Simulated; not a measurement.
# The self-interstitial Ac_i (6-fold void) in AcCl3 (P6_3/m) at charge +1, part 2 of 2

One charge state (+1) of a self-interstitial in AcCl3 (P6_3/m), run in a cell of 48 host atoms with 1 Ac put in.

Plane-wave PAW DFT, PBEsol; relaxation and single points of a defect supercell at fixed charge in a uniform background.

So far: The starting structure; Relaxation, PBEsol.

## Step 3: Single point

Level of this step: plane-wave PAW DFT, PBEsol; single point of a charged defect supercell on the structure relaxed with PBEsol.

This run also reports how far each state near the gap is spread, and the spin density at the nuclei.

File qp1_M2.point/input.yaml:

```yaml
crystal:
  checkpoint: "../qp1_M2.relax.run"
  host: checkpoint
total_charge: 1
basis:
  ecutwfc: 420
  xc_grid: 2
hamiltonian:
  xc: pbesol
kpoints:
  mp_grid: { grid: [1, 1, 1], shift: [0.25, 0.25, 0.25] }
magnetization:
  spin_polarized: true
  initial_magnetization: 2
  spin_locking: { lock_magnetization: hard }
scf:
  occupations: { method: fixed }
  max_iter: 80
output:
  forces: true
  eigenvalues: true
  charged_corrections:
    epsilon: [3.43, 3.43, 3.72]
    static_epsilon: [7.27, 7.27, 9.66]
    defect_position: [0.0, 0.0, 0.25]
  eigenstates: { localisation: true }
  populations: true
  efg: {}
  band_densities: [{ bands: [v1, v1] }, { bands: [c1, c1] }]
  write_density: true
  write_potential: true
  volumetric_format: npy
checkpoint:
  read: "../qp1_M2.relax.run"
  write: "../qp1_M2.point.run"
  compress: false
  write_wavefunctions: false
  write_every: 100000
```

On the command line:

```bash
$ dft run input.yaml --threads 4 --pin off --max-ram 7536MiB --backend cpu --events-out ev --progress --plain --runs-dir out
```

Numbers of over 12 decimals in the logs are rounded to 6 here.

The log of the run:

```text
[...]
crystal.checkpoint: the structure is that of <dir>, a `relax` run, at its step 5: its result, under pbesol at a charge of 1 e; 49 atoms read, 0 with a starting moment; crystal.structure_sha256 for this input is
Ac: projections on atomic orbitals take those of the free atom [Xe 4f14] 5d10 5f0 6s2 6p6 6d1 7s2, of charge +0.00 (hamiltonian.pseudopotentials.projection_atoms); [...]
Ac: output.efg is read without spin–orbit coupling, which moves field gradients at and beside such atoms by some per cent and up to a factor of two; PAW files take it under magnetization.noncollinear and magnetization.spin_orbit
[...]
Crystal: 49 atoms, lattice volume = 1350.985 Å³
Basis set: ecut = 420 eV, 26359 PW (Γ), exchange–correlation on 200×200×144 points (8 copies of the dense FFT grid, shifted against one another)
Bands: 316, of which v1, the nominal top of the filled ones, is band 262 counted from 1 (261 counted from 0)
Symmetry: 1 space group operations
[...]
k-points: 1
[...]
Stability of the state it starts from, as read at its close in the collinear treatment: not read negative (Ritz values of 1 − χ₀K, real part plus size of imaginary part, from 1.0 to 1.5, by its mixing steps under no symmetry); [...]
Starting moments: Σ|m| = 2 μB on 49 of 49 sites; this step starts from the density that it was given
[...]
SCF iter   1: F=—  HF=-244475.837633 eV  |F-HF|=—  |Δ(HF+E_count)|=         —  Δρ=6.51e-7 (↑6.51e-7 ↓5.99e-7)  dr2=2.26e-8  dr2_m=3.43e-10  M=2.000 μB ∫|m|=2.126 μB  β_m=0.30  ethr=1.36e-11  ⟨swp⟩=3.5  Hψ=1573  notcnv=0
[...]
SCF iter   2: F=-244475.837633 eV  HF=-244475.837633 eV  |F-HF|=2.02e-7  |Δ(HF+E_count)|=   1.13e-7  Δρ=4.35e-7 (↑4.35e-7 ↓3.96e-7)  dr2=9.81e-9  dr2_m=1.89e-10  M=2.000 μB ∫|m|=2.126 μB  ethr=4.32e-12  ⟨swp⟩=8.0  Hψ=3303  notcnv=0
SCF 1 converged in 2 iterations: F = -244475.837633 eV  dr2 = 9.81e-9
[...]
SCF converged after 2 iterations
[...]
Magnetization: 2.0000 μB (263.0000 up, 261.0000 down)
Absolute magnetization: 2.1206 μB (∫|ρ↑−ρ↓|, with the PAW one-centre terms)
[...]
Per-site moments (μB) at R_I (Å): [(0.023776, 1.228826), (0.021427, 1.228700), (0.026309, 1.228227), [... 46 left out ...]
Free energy (F): -244475.837633 eV
[...]
Internal energy: -244475.837633 eV  (E = F + TS)
E sigma→0 (E₀):  -244475.837633 eV
Fermi energy:    9.904307 (↑ 9.904307, ↓ 5.365148) eV
[...]
--- Forces (eV/Å), atoms counted from 1 ---
  atom   1  Ac    -0.00735676    -0.00030322     0.00319617
  atom   2  Ac     0.00018630     0.00004009     0.00380890
  [... 6 atoms left out ...]
  atom   9  Cl     0.01676784     0.00450611    -0.01525440
  [... 2 atoms left out ...]
  atom  12  Cl    -0.00401998     0.01801077     0.01054063
  atom  13  Cl     0.00721548    -0.00888842    -0.00295393
  [... 2 atoms left out ...]
  atom  16  Cl     0.00923704    -0.00937219    -0.01577690
  [... 2 atoms left out ...]
  atom  19  Cl    -0.00846108     0.01108729    -0.00755204
  [... 4 atoms left out ...]
  atom  24  Cl     0.01063801    -0.00184953     0.01701153
  [... 8 atoms left out ...]
  atom  33  Cl     0.00228281    -0.00127566     0.00639191
  [... 2 atoms left out ...]
  atom  36  Cl     0.00029927     0.00225663    -0.00215752
  [... 6 atoms left out ...]
  atom  43  Cl    -0.00499987     0.00643062     0.00811172
  [... 5 atoms left out ...]
  atom  49  Ac     0.01792579     0.00330198    -0.00978285
  max |Σ_I F_I| component: 5.09e-5 eV/Å
--- PAW observables at the nuclei: V_zz in 10²¹ V/m², potentials from the cell's mean, atoms counted from 1 ---
  [... 16 lines on atoms farther from the defect left out ...]
  atom   9  Cl V_zz =    +2.322694   η = 0.9830   by run symmetry: allowed
            electrostatic potential = -1776.719491 V   contact ρ = 24016.862041 e/Å³   contact ρ_s (e/Å³): all electrons -0.053346, valence -0.046314
  [... 4 lines on atoms farther from the defect left out ...]
  atom  12  Cl V_zz =    +2.258030   η = 0.9794   by run symmetry: allowed
[...]
atom  13  Cl V_zz =    +2.322640   η = 0.9897   by run symmetry: allowed
[...]
atom  16  Cl V_zz =    +2.339676   η = 0.9033   by run symmetry: allowed
[...]
atom  19  Cl V_zz =    -2.325495   η = 0.9734   by run symmetry: allowed
[...]
atom  24  Cl V_zz =    -2.338141   η = 0.9985   by run symmetry: allowed
[...]
atom  33  Cl V_zz =    -3.265740   η = 0.5023   by run symmetry: allowed
[...]
atom  36  Cl V_zz =    -3.252035   η = 0.4962   by run symmetry: allowed
[...]
atom  43  Cl V_zz =    -3.296633   η = 0.4806   by run symmetry: allowed
[...]
atom  49  Ac V_zz =   +34.322319   η = 0.0047   by run symmetry: allowed
[...]
F Makov-Payne    = n/a  (the rows are of the electrons' constant alone; dft place-levels tells what screens the charge)
[...]
--- Band table (eV) ---
[...]
--- Löwdin populations: 49 sites ---
  site symbol       q [e]    m [muB]
     0     Ac     20.6193     0.0878
     1     Ac     20.6157     0.0798
  [... 6 atoms left out ...]
     8     Cl      6.9971     0.0026
  [... 2 atoms left out ...]
    11     Cl      7.0003     0.0015
    12     Cl      7.0023     0.0024
  [... 2 atoms left out ...]
    15     Cl      6.9975     0.0016
  [... 2 atoms left out ...]
    18     Cl      7.0022     0.0025
  [... 4 atoms left out ...]
    23     Cl      6.9979     0.0027
  [... 8 atoms left out ...]
    32     Cl      7.1108     0.0012
  [... 2 atoms left out ...]
    35     Cl      7.1138     0.0021
  [... 6 atoms left out ...]
    42     Cl      7.1111     0.0014
  [... 5 atoms left out ...]
    48     Ac     20.9076     1.1385
  spilling = 0.001757 (of n_electrons = 524.000000)
--- Band densities, each state counted as filled ---
  window                                       electrons  max residual (eV)  cut levels
  bands: [v1, v1]                    1.000000 + 1.000000             2.4e-5           0
  bands: [c1, c1]                    1.000000 + 1.000000             2.3e-5           0
```

Elapsed: 46 s, on 4 threads of Arm Neoverse V2, shared host; peak memory 5.1 GiB.

From eigenstates.tsv, first k-point; energies on the run's zero. The participation number counts the atoms that a state is spread over, of 49; bands count from 0.

```csv
spin,band,energy (eV),occupation,participation,largest share on,share
down,255,5.243,1.00,27.7,Cl7,0.07
down,256,5.260,1.00,28.2,Cl17,0.06
down,257,5.282,1.00,31.4,Cl33,0.06
down,258,5.295,1.00,30.4,Cl40,0.06
down,259,5.338,1.00,32.1,Cl11,0.05
down,260,5.365,1.00,24.7,Cl20,0.09
down,261,10.424,0.00,14.3,Ac49,0.21
down,262,10.476,0.00,14.4,Ac49,0.21
down,263,10.671,0.00,28.9,Ac49,0.12
down,264,10.787,0.00,22.2,Ac49,0.16
down,265,10.888,0.00,33.3,Ac4,0.06
up,257,5.276,1.00,30.9,Cl33,0.06
up,258,5.289,1.00,30.3,Cl40,0.06
up,259,5.335,1.00,32.0,Cl11,0.05
up,260,5.362,1.00,24.7,Cl20,0.09
up,261,9.859,1.00,7.9,Ac49,0.32
up,262,9.904,1.00,7.5,Ac49,0.33
up,263,10.501,0.00,9.3,Ac49,0.30
up,264,10.647,0.00,20.2,Ac49,0.18
up,265,10.770,0.00,32.0,Ac1,0.06
up,266,10.832,0.00,36.7,Ac26,0.05
up,267,10.860,0.00,35.0,Ac49,0.05
```

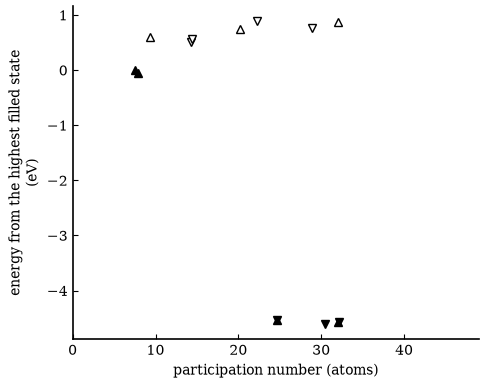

States next to the filling edge at the first k-point: energy against spread. Filled marks are occupied, open marks empty; triangles up and down are the spins.

Under PBEsol at one point at (¼, ¼, ¼), the highest filled state is spin up, spread over 7 of 49 atoms, and the lowest empty one, 0.52 eV above it, is spin down, spread over 14 of 49 atoms.

Löwdin populations of the atoms near the centre, and their excess over far atoms of the same element, which can also hold differences between inequivalent host sites (the log counts sites from 0):

```csv
atom,distance from the centre (Å),electrons,excess
Ac49,0.02,20.908,0.316
Cl13,2.96,7.002,-0.088
Cl12,2.96,7.000,-0.090
Cl19,2.96,7.002,-0.088
Cl24,2.97,6.998,-0.093
Cl9,2.97,6.997,-0.094
Cl16,2.98,6.997,-0.093
Cl36,4.29,7.114,0.023
```

The largest moments in the atoms' spheres: Ac49 0.28, Ac3 0.03, Cl16 0.03, Cl24 0.03, Cl9 0.03, Cl12 0.03 μB.

Contact couplings A = (2/3) μ0 ge μB gN μN ρs / (2S h), for each element's most abundant magnetic isotope:

```csv
atom,isotope,distance from the centre (Å),contact spin density (e/Å³),A (MHz)
Ac49,227Ac,0.02,-6.79,-293.9
Ac27,227Ac,5.58,0.936,40.5
Ac29,227Ac,5.59,0.923,40.0
Ac25,227Ac,5.59,0.850,36.8
Ac30,227Ac,5.59,0.828,35.8
Ac28,227Ac,5.58,0.801,34.7
Ac26,227Ac,5.58,0.782,33.9
Ac4,227Ac,4.58,0.224,9.7
Ac1,227Ac,4.57,0.208,9.0
Ac6,227Ac,4.58,0.149,6.5
```

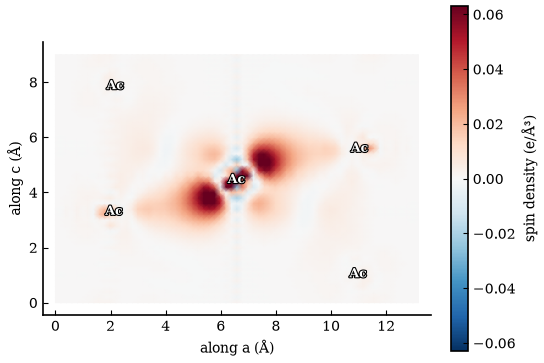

Spin density in the ac plane at fractional y = 1.000, through the centre, with atoms of Ac within 0.45 Å of it.

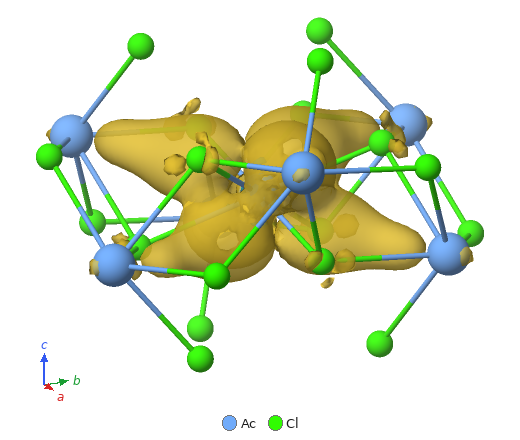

Surfaces of spin density = ±0.012 e/Å³, which hold about 50 % of the integral of its size. The two colours are the two signs. Atoms within 5.5 Å of the centre are drawn.

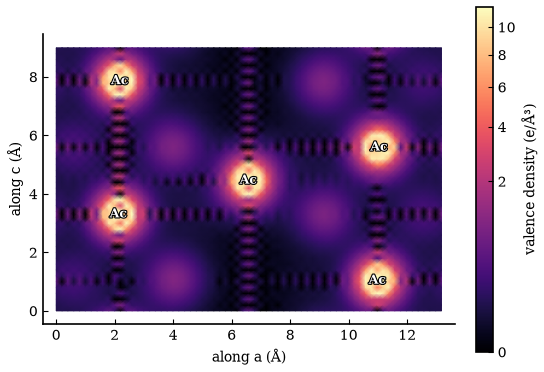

Valence density in the ac plane at fractional y = 1.000, through the centre, with atoms of Ac within 0.45 Å of it. It is the smooth field of the valence electrons, not physical close to the nuclei. The colour scale is stretched toward low values.

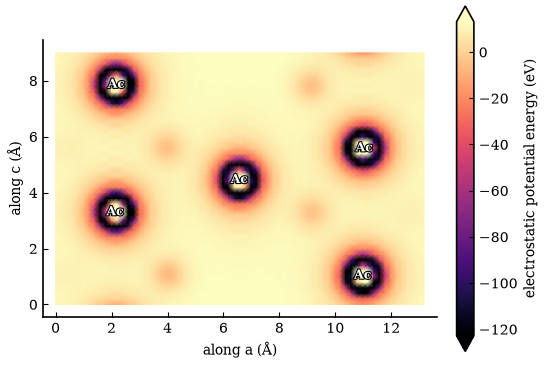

Electrostatic potential energy in the ac plane at fractional y = 1.000, through the centre, with atoms of Ac within 0.45 Å of it. With pseudopotentials it is smooth inside the atoms' cores, unlike the true potential.

From the caveats of place-levels on the PBEsol run of this state at one point at (¼, ¼, ¼), each cut to its opening words:

- charge +1 (2 μB): it parts from the run at its places by a charge that spreads by about 2.5 Å along one vector (2 Å or more is wide), by the spins about the atoms, where the [...]
- charge +1 (2 μB): its alignment with the host at atomic sites is doubtful: the mean over the far sites moves by +0.0689 eV from their farther parts to their nearer, more than [...]
- charge +1 (2 μB): its displacements don't fall off away from the defect: farther atoms stand 0.054 Å off the host's places

## Step 4: Outcome

| Quantity | Value |
| --- | --- |
| charge | +1 |
| total moment | 2.00 μB, locked in the input |
| energy gained in the first finished relaxation of this state as set up | 0.55 eV, from the start as set up |
| largest displacement from the places given at the start | 0.06 Å |
| neighbours of Ac49 | Cl 2.96, Cl 2.96, Cl 2.96, Cl 2.97, Cl 2.97, Cl 2.97 Å |
| correction by place-levels, image charge and alignment (PBEsol) | 0.77 eV |
| highest filled state at the first k-point | spin up, spread over 7 of 49 atoms |
| lowest empty state at the first k-point | 0.52 eV above it, spin down, spread over 14 of 49 atoms |
| largest contact hyperfine coupling | -294 MHz (227Ac, Ac49) |

**Reading.** At charge +1 the cell relaxes by 0.55 eV from its start (a figure that depends in part on that start) in its first finished relaxation; after the last one (PBEsol) atoms stand up to 0.06 Å from the places given at the start; at the first k-point the highest filled state is spread over 7 of 49 atoms and the lowest empty one lies 0.52 eV above it. place-levels (PBEsol) holds charge +1 at 2 μB (lowest) and 0 μB (0.22 eV over the lowest), and puts (+2/+1) at 3.90 eV (no change of the lowest state) and (+1/0) at 4.64 eV above the valence top, with a gap of 4.94 eV. The energy fell by 0.553 eV from the randomly displaced start; against the sites as typed, Ac4 ends farthest off, by 0.06 Å, once the mean shift is taken out. Against a neutral run at the same places, place-levels reads the difference in charge as wide (2.49 Å where it is widest against the cell, wide from 1.98 Å); the carrier so read can be that of either run. What this leaves open: one k-point off the zone centre stands for the whole zone; the images are only 9.0 Å apart; PBEsol makes the gap too small and tends to spread out bound carriers; spin–orbit coupling, which can matter with heavy atoms, is left out.

[Logs are printed without paths, hosts, clocks, repeated set-up lines and the standing remarks that a program may print on its own settings, such as how far it seeks lower states.]

[Hosts, paths, dates, database ids (printed as entryN), source tags and the programs' standing remarks are cut or masked in the printed files.]

[A defect's name tells the site on which it was built; relaxed atoms can leave that site.]

[For some hosts the program warned that the k-mesh of the response run may be too coarse for force constants and the static dielectric constant; such warnings are not shown here.]
